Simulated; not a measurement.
# Phonon calculation of Pd (part 1 of 2)

Pd (Fm-3m, 1 atom in the cell), computed with DFT, PBEsol, PAW with the program's default frozen-core files, scalar-relativistic; harmonic phonons by finite displacements, no spin polarisation.

The structure derives from an entry of the Crystallography Open Database. It belongs to a series of runs on one base structure; here: volume scaled by 1.015, PAW files. Figures and captions count atoms from 1; the log counts them from 0 in places.

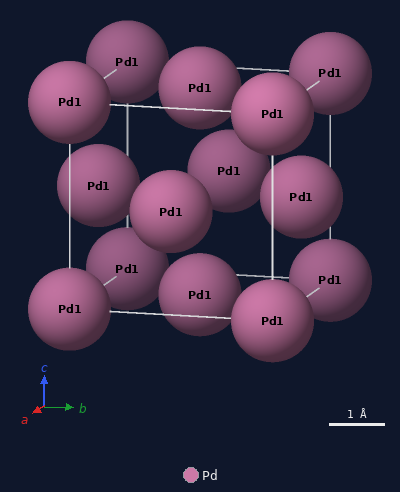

The structure as given in the input (spheres-only view of the cell 4 times as large as that of the calculation, set on its symmetry axes, seen slightly off an axis; atoms are numbered from 1 in the order of the input).

## Input file
```yaml
crystal:
  lattice:
    - [0.0, 1.94724352079, 1.94724352079]
    - [1.94724352079, 0.0, 1.94724352079]
    - [1.94724352079, 1.94724352079, 0.0]
  atoms:
    - { symbol: Pd, position: [0.0, 0.0, 0.0] }
kpoints:
  mp_grid: { grid: [20, 20, 20] }
scf:
  occupations: { method: fermi_dirac, width: 0.05 }
hamiltonian:
  xc: pbesol
  pseudopotentials: { kind: paw }
phonons:
  qmesh: [4, 4, 4]
  qpath:
    path:
      - [0.0, 0.0, 0.0]
      - [0.5, 0.0, 0.5]
      - [0.625, 0.25, 0.625]
      - [0.375, 0.375, 0.75]
      - [0.0, 0.0, 0.0]
      - [0.5, 0.5, 0.5]
      - [0.5, 0.25, 0.75]
      - [0.5, 0.0, 0.5]
    npoints: 6
  temperatures: { t_min: 0, t_max: 1000, t_step: 100 }
```

Run on 2 threads of Intel Xeon (Granite Rapids), 64 GiB of memory available, shared host.

Run as:
```bash
dft run input.yaml --threads 2 --pin off --max-ram 10240MiB --backend cpu --events-out ev --progress --plain --runs-dir out
```

## What the program printed
```
Engine: dft, x86_64-unknown-linux-gnu
Pseudopotentials: kind: paw
Pseudopotential: Pd, paw, valence charge 18, recommended cutoff 420 eV (normal), Pd.paw
Functional definition: PBEsol
  exchange = pbesol_x
  correlation = pbesol_c
Crystal: 4 atoms, lattice volume = 59.068 Å³
Basis set: ecut = 420 eV, 1135 PW (Γ), FFT grids on a1, a2, −a1+2a2+a3, exchange–correlation on 40×64×64 points (8 copies of the dense FFT grid, shifted against one another)
Bands: 44, of which v1, the nominal top of the filled ones, is band 36 counted from 1 (35 counted from 0)
Symmetry: 16 space group operations
k-points: 531 of 2000
Non-local potential: Pd, projectors of the file, l = 0: 2, l = 1: 2, l = 2: 2, l = 3: 1
PAW form: soft (Blöchl's): semilocal exchange-correlation on the pseudo side does not see the compensation charge
PAW frozen core: Pd, regenerated for the run's functional, and the local potential with it (the file was generated under x = pbe(κ = 0.804, μ = 0.2195149727645171), c = pbe(β = 0.06672455060314922))
PAW one-centre angular grid: Pd, 590 points (default); XC on 64 Gauss nodes
Initial density: handed on by an earlier stage of this run
Initial wavefunctions: those handed on with the density
Functional: x = pbesol(κ = 0.804, μ = 0.12345679012345678), c = pbesol(β = 0.046)
SCF iter   1: F=—  HF=-27626.612938 eV  |F-HF|=—  |Δ(HF+E_count)|=         —  Δρ=3.29e-7  dr2=2.42e-11  ethr=1.00e-12  ⟨swp⟩=4.4  Hψ=66523  notcnv=0
preconditioner: auto → Kerker (q_TF=auto, 2.820 Å⁻¹)  [metal: Δε(μ)=0.006 eV  Ē_g=9.295 eV  σ=0.050 eV  W_gap=0.03  n_scr=26 (ndim 8)  ℏωp=30.6 eV  f_vac=0.000  D(μ)=9.88/eV (n_scr^D=172)]
SCF iter   2: F=-27626.612938 eV  HF=-27626.612938 eV  |F-HF|=1.46e-11  |Δ(HF+E_count)|=  2.18e-11  Δρ=1.23e-7  dr2=3.52e-12  ethr=1.00e-12  ⟨swp⟩=3.0  Hψ=64110  notcnv=0
SCF 1 converged in 2 iterations: F = -27626.612938 eV  dr2 = 3.52e-12
  greatest PAW one-centre occupation: 0.999 electrons in one spin orbital (limit 2), on the Pd atom at site 3 (counted from 0), in its partial waves of l = 0
Symmetry: 2 space group operations
k-points: 531 of 2000 (time reversal used)
iter 1 solved again at ethr=2.54e-7 eV; its pass at ethr=3.10e-3 eV (dr2=1.83e-4 eV) is discarded
SCF iter   1: F=—  HF=-27626.612899 eV  |F-HF|=—  |Δ(HF+E_count)|=         —  Δρ=2.73e-4  dr2=3.10e-5  ethr=2.54e-7  ⟨swp⟩=2.4  Hψ=85791  notcnv=0  defer=849
SCF iter   2: F=—  HF=-27626.612917 eV  |F-HF|=—  |Δ(HF+E_count)|=   1.82e-5  Δρ=1.57e-4  dr2=1.14e-5  ethr=4.30e-8  ⟨swp⟩=1.0  Hψ=22434  notcnv=0  defer=849
SCF iter   3: F=—  HF=-27626.612908 eV  |F-HF|=—  |Δ(HF+E_count)|=   9.38e-6  Δρ=1.74e-5  dr2=9.02e-8  ethr=1.59e-8  ⟨swp⟩=2.0  Hψ=33202  notcnv=0  defer=849
SCF iter   4: F=—  HF=-27626.612908 eV  |F-HF|=—  |Δ(HF+E_count)|=   7.23e-7  Δρ=4.97e-6  dr2=7.74e-9  ethr=1.25e-10  ⟨swp⟩=1.3  Hψ=23288  notcnv=0  defer=849
SCF iter   5: F=—  HF=-27626.612908 eV  |F-HF|=—  |Δ(HF+E_count)|=  9.79e-10  Δρ=1.78e-6  dr2=2.09e-9  ethr=1.07e-11  ⟨swp⟩=2.8  Hψ=42243  notcnv=0  defer=849
SCF iter   6: F=—  HF=-27626.612908 eV  |F-HF|=—  |Δ(HF+E_count)|=  1.49e-10  Δρ=4.75e-7  dr2=2.11e-10  ethr=2.90e-12  ⟨swp⟩=1.0  Hψ=22434  notcnv=0  defer=849
SCF iter   7: F=—  HF=-27626.612908 eV  |F-HF|=—  |Δ(HF+E_count)|=  2.18e-11  Δρ=1.44e-7  dr2=1.36e-11  ethr=1.00e-12  ⟨swp⟩=1.0  Hψ=22434  notcnv=0  defer=849
SCF iter   8: F=-27626.612908 eV  HF=-27626.612908 eV  |F-HF|=7.28e-12  |Δ(HF+E_count)|=    0.00e0  Δρ=5.99e-8  dr2=2.67e-12  ethr=1.00e-12  ⟨swp⟩=4.1  Hψ=81648  notcnv=0
SCF 2 converged in 8 iterations: F = -27626.612908 eV  dr2 = 2.67e-12
  greatest PAW one-centre occupation: 0.999 electrons in one spin orbital (limit 2), on the Pd atom at site 1 (counted from 0), in its partial waves of l = 0
Symmetry: 1 space group operations
k-points: 1002 of 2000 (time reversal used)
iter 1 solved again at ethr=2.21e-7 eV; its pass at ethr=3.10e-3 eV (dr2=1.59e-4 eV) is discarded
SCF iter   1: F=—  HF=-27626.612907 eV  |F-HF|=—  |Δ(HF+E_count)|=         —  Δρ=2.77e-4  dr2=2.81e-5  ethr=2.21e-7  ⟨swp⟩=2.3  Hψ=164186  notcnv=0  defer=1579
SCF iter   2: F=—  HF=-27626.612926 eV  |F-HF|=—  |Δ(HF+E_count)|=   1.89e-5  Δρ=1.60e-4  dr2=1.05e-5  ethr=3.90e-8  ⟨swp⟩=1.0  Hψ=42306  notcnv=0  defer=1579
SCF iter   3: F=—  HF=-27626.612915 eV  |F-HF|=—  |Δ(HF+E_count)|=   1.13e-5  Δρ=1.74e-5  dr2=6.76e-8  ethr=1.45e-8  ⟨swp⟩=2.0  Hψ=62632  notcnv=0  defer=1579
SCF iter   4: F=—  HF=-27626.612916 eV  |F-HF|=—  |Δ(HF+E_count)|=   1.84e-6  Δρ=3.40e-6  dr2=4.99e-9  ethr=9.39e-11  ⟨swp⟩=2.5  Hψ=77257  notcnv=0  defer=1579
SCF iter   5: F=—  HF=-27626.612916 eV  |F-HF|=—  |Δ(HF+E_count)|=  9.17e-10  Δρ=1.38e-6  dr2=6.86e-10  ethr=6.94e-12  ⟨swp⟩=1.4  Hψ=52915  notcnv=0  defer=1579
SCF iter   6: F=—  HF=-27626.612916 eV  |F-HF|=—  |Δ(HF+E_count)|=  2.55e-11  Δρ=4.37e-7  dr2=8.77e-11  ethr=1.00e-12  ⟨swp⟩=2.3  Hψ=62706  notcnv=0  defer=1579
SCF iter   7: F=-27626.612916 eV  HF=-27626.612916 eV  |F-HF|=7.28e-12  |Δ(HF+E_count)|=  1.09e-11  Δρ=9.92e-8  dr2=4.01e-12  ethr=1.00e-12  ⟨swp⟩=4.0  Hψ=183703  notcnv=0
SCF 3 converged in 7 iterations: F = -27626.612916 eV  dr2 = 4.01e-12
Basis set: ecut = 420 eV, 1151 PW (Γ), FFT grids on a1, a2, −2a1−2a2+a3, exchange–correlation on 40×54×80 points (8 copies of the dense FFT grid, shifted against one another)
Symmetry: 32 space group operations
k-points: 363 of 2000
SCF iter   1: F=—  HF=-27626.612938 eV  |F-HF|=—  |Δ(HF+E_count)|=         —  Δρ=2.46e-7  dr2=1.44e-11  ethr=1.00e-12  ⟨swp⟩=4.2  Hψ=44919  notcnv=0
preconditioner: auto → Kerker (q_TF=auto, 2.820 Å⁻¹)  [metal: Δε(μ)=0.006 eV  Ē_g=9.313 eV  σ=0.050 eV  W_gap=0.03  n_scr=24 (ndim 8)  ℏωp=30.6 eV  f_vac=0.000  D(μ)=9.88/eV (n_scr^D=174)]
SCF iter   2: F=-27626.612938 eV  HF=-27626.612938 eV  |F-HF|=3.64e-12  |Δ(HF+E_count)|=  7.28e-12  Δρ=1.01e-7  dr2=2.28e-12  ethr=1.00e-12  ⟨swp⟩=3.0  Hψ=43209  notcnv=0
SCF 4 converged in 2 iterations: F = -27626.612938 eV  dr2 = 2.28e-12
Symmetry: 4 space group operations
k-points: 363 of 2000 (time reversal used)
iter 1 solved again at ethr=2.32e-7 eV; its pass at ethr=3.10e-3 eV (dr2=1.67e-4 eV) is discarded
SCF iter   1: F=—  HF=-27626.612895 eV  |F-HF|=—  |Δ(HF+E_count)|=         —  Δρ=2.73e-4  dr2=2.68e-5  ethr=2.32e-7  ⟨swp⟩=2.2  Hψ=59008  notcnv=0  defer=679
SCF iter   2: F=—  HF=-27626.612928 eV  |F-HF|=—  |Δ(HF+E_count)|=   3.31e-5  Δρ=1.56e-4  dr2=9.82e-6  ethr=3.72e-8  ⟨swp⟩=1.0  Hψ=15199  notcnv=0  defer=679
SCF iter   3: F=—  HF=-27626.612919 eV  |F-HF|=—  |Δ(HF+E_count)|=   9.39e-6  Δρ=1.62e-5  dr2=5.91e-8  ethr=1.36e-8  ⟨swp⟩=2.0  Hψ=22541  notcnv=0  defer=679
SCF iter   4: F=—  HF=-27626.612911 eV  |F-HF|=—  |Δ(HF+E_count)|=   8.08e-6  Δρ=2.97e-6  dr2=3.96e-9  ethr=8.21e-11  ⟨swp⟩=2.1  Hψ=24925  notcnv=0  defer=679
SCF iter   5: F=—  HF=-27626.612911 eV  |F-HF|=—  |Δ(HF+E_count)|=  2.55e-10  Δρ=1.25e-6  dr2=6.11e-10  ethr=5.51e-12  ⟨swp⟩=2.2  Hψ=25898  notcnv=0  defer=679
SCF iter   6: F=—  HF=-27626.612911 eV  |F-HF|=—  |Δ(HF+E_count)|=  2.91e-11  Δρ=3.49e-7  dr2=6.38e-11  ethr=1.00e-12  ⟨swp⟩=2.3  Hψ=22233  notcnv=0  defer=679
SCF iter   7: F=-27626.612911 eV  HF=-27626.612911 eV  |F-HF|=7.28e-12  |Δ(HF+E_count)|=    0.00e0  Δρ=8.96e-8  dr2=2.80e-12  ethr=1.00e-12  ⟨swp⟩=4.0  Hψ=66141  notcnv=0
SCF 5 converged in 7 iterations: F = -27626.612911 eV  dr2 = 2.80e-12
  greatest PAW one-centre occupation: 0.999 electrons in one spin orbital (limit 2), on the Pd atom at site 0 (counted from 0), in its partial waves of l = 0
k-points: 561 of 2000 (time reversal used)
iter 1 solved again at ethr=2.44e-7 eV; its pass at ethr=3.10e-3 eV (dr2=1.76e-4 eV) is discarded
SCF iter   1: F=—  HF=-27626.612899 eV  |F-HF|=—  |Δ(HF+E_count)|=         —  Δρ=2.81e-4  dr2=3.34e-5  ethr=2.44e-7  ⟨swp⟩=2.3  Hψ=91213  notcnv=0  defer=1079
preconditioner: auto → Kerker (q_TF=auto, 2.820 Å⁻¹)  [metal: Δε(μ)=0.005 eV  Ē_g=9.313 eV  σ=0.050 eV  W_gap=0.02  n_scr=24 (ndim 8)  ℏωp=30.6 eV  f_vac=0.000  D(μ)=9.88/eV (n_scr^D=174)]
SCF iter   2: F=—  HF=-27626.612929 eV  |F-HF|=—  |Δ(HF+E_count)|=   3.02e-5  Δρ=1.62e-4  dr2=1.23e-5  ethr=4.64e-8  ⟨swp⟩=1.0  Hψ=23515  notcnv=0  defer=1079
SCF iter   3: F=—  HF=-27626.612924 eV  |F-HF|=—  |Δ(HF+E_count)|=   5.83e-6  Δρ=1.84e-5  dr2=1.13e-7  ethr=1.71e-8  ⟨swp⟩=2.0  Hψ=34869  notcnv=0  defer=1079
SCF iter   4: F=—  HF=-27626.612917 eV  |F-HF|=—  |Δ(HF+E_count)|=   7.04e-6  Δρ=4.72e-6  dr2=7.74e-9  ethr=1.58e-10  ⟨swp⟩=1.2  Hψ=24673  notcnv=0  defer=1079
SCF iter   5: F=—  HF=-27626.612917 eV  |F-HF|=—  |Δ(HF+E_count)|=  8.77e-10  Δρ=1.85e-6  dr2=2.98e-9  ethr=1.07e-11  ⟨swp⟩=2.4  Hψ=40335  notcnv=0  defer=1079
SCF iter   6: F=—  HF=-27626.612917 eV  |F-HF|=—  |Δ(HF+E_count)|=  1.82e-10  Δρ=5.00e-7  dr2=3.34e-10  ethr=4.14e-12  ⟨swp⟩=1.0  Hψ=23515  notcnv=0  defer=1079
SCF iter   7: F=—  HF=-27626.612917 eV  |F-HF|=—  |Δ(HF+E_count)|=  4.37e-11  Δρ=1.74e-7  dr2=2.40e-11  ethr=1.00e-12  ⟨swp⟩=1.0  Hψ=23522  notcnv=0  defer=1079
SCF iter   8: F=-27626.612917 eV  HF=-27626.612917 eV  |F-HF|=3.64e-12  |Δ(HF+E_count)|=    0.00e0  Δρ=5.09e-8  dr2=1.93e-12  ethr=1.00e-12  ⟨swp⟩=4.3  Hψ=87011  notcnv=0
SCF 6 converged in 8 iterations: F = -27626.612917 eV  dr2 = 1.93e-12
Basis set: ecut = 420 eV, 1147 PW (Γ), FFT grids on a1, a2, −a1−a2+a3, exchange–correlation on 40×40×128 points (8 copies of the dense FFT grid, shifted against one another)
Symmetry: 48 space group operations
k-points: 198 of 2000
SCF iter   1: F=—  HF=-27626.612938 eV  |F-HF|=—  |Δ(HF+E_count)|=         —  Δρ=3.35e-7  dr2=2.28e-11  ethr=1.00e-12  ⟨swp⟩=4.3  Hψ=24635  notcnv=0
preconditioner: auto → Kerker (q_TF=auto, 2.820 Å⁻¹)  [metal: Δε(μ)=0.006 eV  Ē_g=9.455 eV  σ=0.050 eV  W_gap=0.03  n_scr=26 (ndim 8)  ℏωp=30.6 eV  f_vac=0.000  D(μ)=9.88/eV (n_scr^D=176)]
SCF iter   2: F=-27626.612938 eV  HF=-27626.612938 eV  |F-HF|=7.28e-12  |Δ(HF+E_count)|=  7.28e-12  Δρ=1.02e-7  dr2=2.91e-12  ethr=1.00e-12  ⟨swp⟩=3.0  Hψ=23147  notcnv=0
SCF 7 converged in 2 iterations: F = -27626.612938 eV  dr2 = 2.91e-12
iter 1 solved again at ethr=2.55e-7 eV; its pass at ethr=3.10e-3 eV (dr2=1.84e-4 eV) is discarded
SCF iter   1: F=—  HF=-27626.612908 eV  |F-HF|=—  |Δ(HF+E_count)|=         —  Δρ=2.82e-4  dr2=3.61e-5  ethr=2.55e-7  ⟨swp⟩=2.4  Hψ=86321  notcnv=0  defer=909
SCF iter   2: F=—  HF=-27626.612929 eV  |F-HF|=—  |Δ(HF+E_count)|=   2.06e-5  Δρ=1.64e-4  dr2=1.42e-5  ethr=5.01e-8  ⟨swp⟩=1.0  Hψ=22334  notcnv=0  defer=909
SCF iter   3: F=—  HF=-27626.612922 eV  |F-HF|=—  |Δ(HF+E_count)|=   6.75e-6  Δρ=1.88e-5  dr2=1.59e-7  ethr=1.97e-8  ⟨swp⟩=2.0  Hψ=33079  notcnv=0  defer=909
SCF iter   4: F=—  HF=-27626.612923 eV  |F-HF|=—  |Δ(HF+E_count)|=   1.31e-6  Δρ=4.03e-6  dr2=1.80e-8  ethr=2.21e-10  ⟨swp⟩=1.2  Hψ=22902  notcnv=0  defer=909
SCF iter   5: F=—  HF=-27626.612923 eV  |F-HF|=—  |Δ(HF+E_count)|=  8.69e-10  Δρ=1.84e-6  dr2=6.66e-9  ethr=2.50e-11  ⟨swp⟩=1.0  Hψ=22334  notcnv=0  defer=909
SCF iter   6: F=—  HF=-27626.612923 eV  |F-HF|=—  |Δ(HF+E_count)|=  1.09e-10  Δρ=7.09e-7  dr2=1.12e-9  ethr=9.24e-12  ⟨swp⟩=1.0  Hψ=22334  notcnv=0  defer=909
SCF iter   7: F=—  HF=-27626.612923 eV  |F-HF|=—  |Δ(HF+E_count)|=  7.28e-11  Δρ=2.65e-7  dr2=9.16e-11  ethr=1.56e-12  ⟨swp⟩=1.0  Hψ=22334  notcnv=0  defer=909
SCF iter   8: F=-27626.612923 eV  HF=-27626.612923 eV  |F-HF|=7.28e-12  |Δ(HF+E_count)|=  7.28e-12  Δρ=6.61e-8  dr2=3.61e-12  ethr=1.00e-12  ⟨swp⟩=4.0  Hψ=96868  notcnv=0
SCF 8 converged in 8 iterations: F = -27626.612923 eV  dr2 = 3.61e-12
Basis set: ecut = 420 eV, 1191 PW (Γ), FFT grids on a1, a2, −2a1+2a2+a3, exchange–correlation on 40×40×108 points (8 copies of the dense FFT grid, shifted against one another)
Symmetry: 64 space group operations
SCF iter   1: F=—  HF=-27626.612938 eV  |F-HF|=—  |Δ(HF+E_count)|=         —  Δρ=9.91e-8  dr2=1.80e-12  ethr=1.00e-12  ⟨swp⟩=4.1  Hψ=24397  notcnv=0
preconditioner: auto → Kerker (q_TF=auto, 2.820 Å⁻¹)  [metal: Δε(μ)=0.006 eV  Ē_g=9.287 eV  σ=0.050 eV  W_gap=0.03  n_scr=26 (ndim 8)  ℏωp=30.6 eV  f_vac=0.000  D(μ)=9.88/eV (n_scr^D=176)]
SCF iter   2: F=-27626.612938 eV  HF=-27626.612938 eV  |F-HF|=1.46e-11  |Δ(HF+E_count)|=  7.28e-12  Δρ=3.95e-8  dr2=3.58e-13  ethr=1.00e-12  ⟨swp⟩=2.0  Hψ=16684  notcnv=0
SCF 9 converged in 2 iterations: F = -27626.612938 eV  dr2 = 3.58e-13
iter 1 solved again at ethr=2.59e-7 eV; its pass at ethr=3.10e-3 eV (dr2=1.86e-4 eV) is discarded
```

Run time: the PBEsol phonon run behind this took 3.2 min on 2 threads of Intel Xeon 6975P-C (Granite Rapids). The machine was shared, so the time is rough. The program was a development build.
